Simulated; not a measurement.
**BiTeI (P3m1): spin-orbit coupling beyond the local functionals**

Wanted: gaps of BiTeI (P3m1) with and without spin-orbit coupling, with cost.

Calculated with an electronic-structure code; density functionals with and without spin-orbit coupling, plane waves, PAW.

**The experiments to reproduce.**

- Gap 0.38 eV: onset of interband transitions in optical conductivity (n-type crystal, Fermi level in conduction band); infrared reflectance, Kramers-Kronig; bulk crystal (single crystal, n-type about 5e19 cm-3) (“Temperature dependent infrared spectroscopy of the Rashba spin-splitting semiconductor BiTeI”, 2012, arxiv:1209.1656).

This is a report of a sequence of runs, with most program output left out.

## Step 1: The starting structure

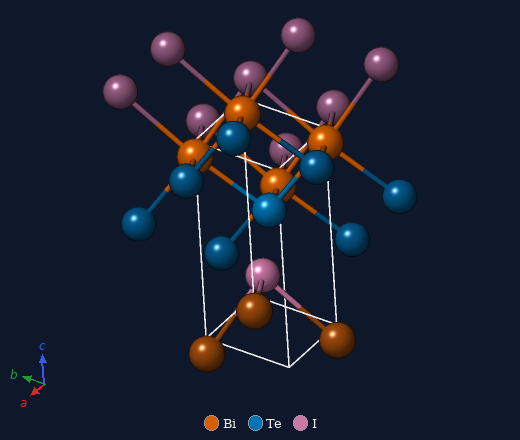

Start, viewed from a free direction; bismuth orange, tellurium blue, iodine pink. Some periodic images of atoms are drawn too.

Geometry: measured lattice cell, ions relaxed with LDA; the structure entry is the Materials Project's. The runs that relaxed it are not among those shown. Spin-orbit coupling is left out unless a step names it.

## Step 2: HSE06, 6×6×2 mesh

This step: DFT, HSE06, plane waves, PAW; PAW set soft_1.

The input, input.yaml:

```yaml
crystal:
  lattice:
    - [4.3391, 0.0, 0.0]
    - [-2.16955, 3.757771, 0.0]
    - [0.0, 0.0, 6.854]
  atoms:
    - { symbol: Bi, position: [0.0, 0.0, 0.921036962] }
    - { symbol: Te, position: [0.6666666667, 0.3333333333, 0.6749445751] }
    - { symbol: I, position: [0.3333333333, 0.6666666667, 0.2233184529] }
kpoints:
  mp_grid: { grid: [6, 6, 2] }
  band_path:
    path:
      - [0.0, 0.0, 0.0]
      - [0.49999999, 1.0e-08, 0.0]
      - [0.33333333, 0.33333335, 0.0]
      - [0.0, 0.0, 0.5]
      - [0.49999999, 1.0e-08, 0.5]
      - [0.33333333, 0.33333335, 0.5]
      - [0.033333333, 0.033333335, 0.5]
    npoints: 1
hamiltonian:
  xc: hse06
  pseudopotentials: { kind: paw, paw: { folder: soft_1 } }
scf:
  occupations: { method: fixed }
  n_extra_bands: 5
output:
  eigenvalues: true
  write_density: true
  write_potential: true
  elf: true
  volumetric_format: npy
```

On the command line:

```bash
$ dft run input.yaml --threads 3 --pin off --max-ram 92160MiB --backend cuda --events-out ev --progress --plain --runs-dir out --devices 1 --max-vram 13GiB
```

Wall time 25 s (1 × NVIDIA H100 80GB HBM3 (shared by 6 runs) with 3 threads of AMD EPYC 7R13 (Zen 3), shared host); peak memory 1.4 GiB; 32 s of CPU time.

Numbers from this step:

```
gap                     : 1.649 eV
valence top at          : k = (0.033, 0.033, 0.500)
conduction bottom at    : A
least direct gap        : 1.660 eV
exact-exchange fraction : 0.25
```

The gap is indirect, with the least direct gap 0.010 eV higher.

## Step 3: HSE06+SOC, 6×6×2 mesh

The many-body steps leave out spin-orbit coupling, so its effect is taken from a two-component run, with twice the bands.

This step: DFT, HSE06 with spin-orbit coupling, plane waves, PAW; PAW set soft_1.

input.yaml, as its differences from that of step 2:

```diff
@@ -23,11 +23,10 @@
   xc: hse06
-  pseudopotentials: { kind: paw, paw: { folder: soft_1 } }
+  pseudopotentials: { kind: paw_fr, paw: { folder: soft_1 } }
 scf:
   occupations: { method: fixed }
-  n_extra_bands: 5
+  n_extra_bands: 10
+magnetization:
+  noncollinear: true
+  spin_orbit: true
 output:
   eigenvalues: true
-  write_density: true
-  write_potential: true
-  elf: true
-  volumetric_format: npy
```

Run time: 63 s. Hardware: 1 × NVIDIA H100 80GB HBM3 (shared by 6 runs) with 3 threads; peak memory 2.1 GiB; 98 s of CPU time.

This step gave:

```yaml
gap: 0.5110 eV
valence_top_at: k = (0.033, 0.033, 0.500)
conduction_bottom_at: k = (0.033, 0.033, 0.500)
least_direct_gap: 0.5110 eV
exact_exchange_fraction: 0.25
```

The gap stands −1.14 eV against HSE06.

## Step 4: Together

Times are wall times on 1 × NVIDIA H100 80GB HBM3 (shared by 6 runs) with 3 threads of AMD EPYC 7R13 (Zen 3), shared host, good to a factor of about two.

```tsv
level	gap (eV)	with coupling (eV)	change (eV)	time	with coupling
HSE06	1.65	0.51	−1.14	25 s	63 s
```

## Step 5: Summary of results

| Property | Result |
| --- | --- |
| HSE06 | 1.65 eV |
| HSE06+SOC | 0.51 eV |

In words: Spin-orbit coupling changes the gap by −1.14 eV and the least direct gap by −1.15 eV. Against experiment, by HSE06+SOC: the gap of 0.51 eV lies +0.13 eV from the measured 0.38 eV (optical, 2012). An exciton line or allowed optical edge lies below the quasiparticle gap by the binding energy; a forbidden edge can push the onset above it. The lattice is static and excitons are left out.

[Paths, hosts, dates, memory and timing lines, banners, echoed tables and standing remarks are left out of the program output.]

[Logs are printed without paths, hosts, clocks, repeated set-up lines and the standing remarks that a program may print on its own settings, such as how far it seeks lower states.]

[Runs of the session that timed out or met a known fault of the program may be left out.]

[Cells called generated may have been cut or substituted from an entry of the Crystallography Open Database or the Materials Project.]

[Hosts, paths, dates, database ids (printed as entryN), source tags and the programs' standing remarks are cut or masked in the printed files.]
